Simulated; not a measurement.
## PtS2 (P-3m1): stress along the axis against strain, fitted and tested on a withheld row

System: PtS2 (P-3m1), 2 S and 1 Pt in the cell. From the study “PtS2 (P-3m1) under uniaxial strain along c”.

Method: DFT PBE+D3(BJ), scalar-relativistic, plane waves, PAW; PAW set soft_1. Settings shared by all rows: cutoff 420 eV. Spin-orbit coupling is left out, which can matter for the heavy elements here. Only the zone centre was solved, so an instability at another wavevector cannot show here.

Stress is positive in compression; energies are extrapolated to zero smearing, and E0 is that at rest; the edges not held and the atoms are relaxed in each cell.

The table, with one value held back:

| strain (%) | stress along the axis (GPa) |
| --- | --- |
| -4 | 1.765 |
| -3 | 1.211 |
| -2 | ? |
| -1 | 0.312 |
| 0 | -0.003 |
| 1 | -0.318 |
| 2 | -0.583 |
| 3 | -0.811 |
| 4 | -1.007 |

**Question.** Fit the rows given and predict the stress along the axis at strain = -2 %.

**Law.** Hooke's law makes the stress proportional to the strain at first, and higher-order elasticity bends the line, so a cubic is fitted; stress is positive in compression. In symbols, σ = c0 + c1 x + c2 x² + c3 x³, x in %, with stress along the axis in GPa.

**Fit.** Least squares on 8 rows gives c0 = -0.02127, c1 = -0.32186, c2 = 0.024864 and c3 = -0.0015635.

| strain (%) | computed | fit | computed − fit |
| --- | --- | --- | --- |
| -4 | 1.765 | 1.7641 | 0.0009 |
| -3 | 1.211 | 1.2103 | 0.0007 |
| -1 | 0.312 | 0.3270 | -0.0150 |
| 0 | -0.003 | -0.0213 | 0.0183 |
| 1 | -0.318 | -0.3198 | 0.0018 |
| 2 | -0.583 | -0.5780 | -0.0050 |
| 3 | -0.811 | -0.8053 | -0.0057 |
| 4 | -1.007 | -1.0109 | 0.0039 |

The slope at zero strain gives a Young’s modulus of −100 c1 = 32.2 GPa along c.

**Prediction.** At strain = -2 % the law predicts 0.7344 GPa. The computed value is 0.728 GPa, 0.0064 below the prediction (0.9 % of it). The row lies between fitted rows, so this is an interpolation. The miss is smaller than the rms residual of the fit, 0.0089.

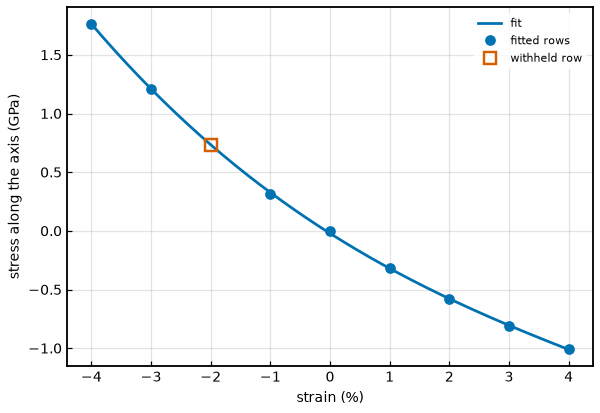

The rows, the fitted law and the withheld row.

Measured cost of this study's runs, whether or not they are used above (PBE+D3(BJ), PtS2, 3 atoms, cutoff 420 eV), all on 4 threads of Arm Neoverse V1, shared host:

| run | k-mesh | runs | wall time |
| --- | --- | --- | --- |
| cell relaxation | 6×6×4 | 1 | 2.9 s |
| cell relaxation | 12×12×8 | 10 | 4.8 to 24 s each |
| DFPT phonons | 12×12×8 | 9 | 32 to 37 s each |

[Hosts, paths, dates, database ids (printed as entryN), source tags and the programs' standing remarks are cut or masked in the printed files.]
